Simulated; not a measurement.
# Structure of La

La (space group I4/mmm, No. 139), with a = 3.567 Å and c = 5.017 Å. This is the relaxed structure, by LDA.

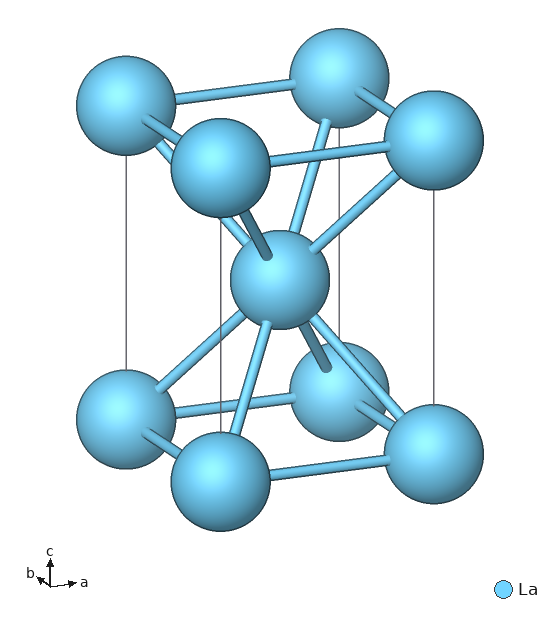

Around each La lie twelve La, at the corners of a cuboctahedron, 3.56–3.57 Å away.

With 2 formula units in a cell of 63.8 Å³ the density is 7.23 g/cm³. The run says nothing on whether this crystal structure is the stable one.

The underlying crystal structure is not the ambient form of La, or its cell was measured under non-ambient conditions.

Run time: 5.7 s on 4 threads of Arm Neoverse V2, shared host (cell relaxation, LDA, La, 2 atoms, k-mesh 12×12×8, cutoff 420 eV).
